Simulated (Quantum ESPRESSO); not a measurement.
# The crystal structure of PbO₂

PbO₂ in the cubic space group Fm3̄m, a = 5.339 Å. This is the relaxed structure, by PBEsol in Quantum ESPRESSO.

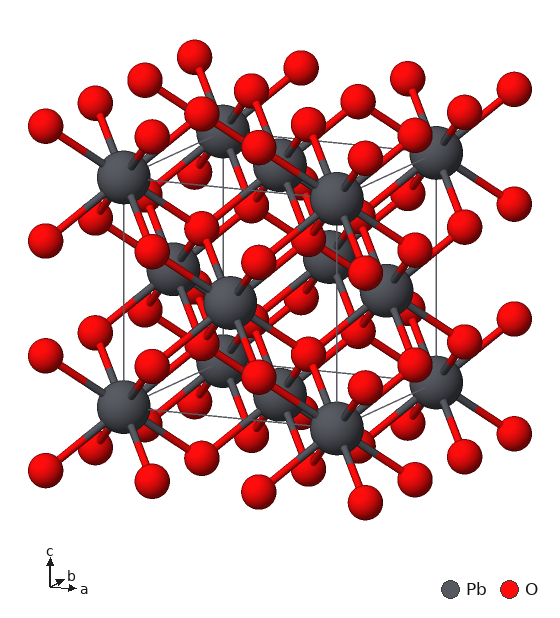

The frame is the conventional cell. Atoms beyond the cell are drawn where they complete the neighbours of those inside.

Around each Pb lie eight O, at the corners of a regular cube, 2.31 Å away. The PbO₈ cubes share edges with one another. Each O is bound to four Pb. Taken together, the bonds run through the whole crystal in three dimensions.

With 4 formula units in a cell of 152.2 Å³ the density is 10.44 g/cm³. The run says nothing on whether this crystal structure is the stable one.

Cost of the run (Quantum ESPRESSO's pw.x, cell relaxation, PBEsol, PbO2, 3 atoms, k-mesh 12×12×12, cutoff 1142.9 eV): 1.8 min of wall time on 4 MPI ranks of Arm Neoverse V1, shared host.

[This study's Quantum ESPRESSO runs used version 7.5.]
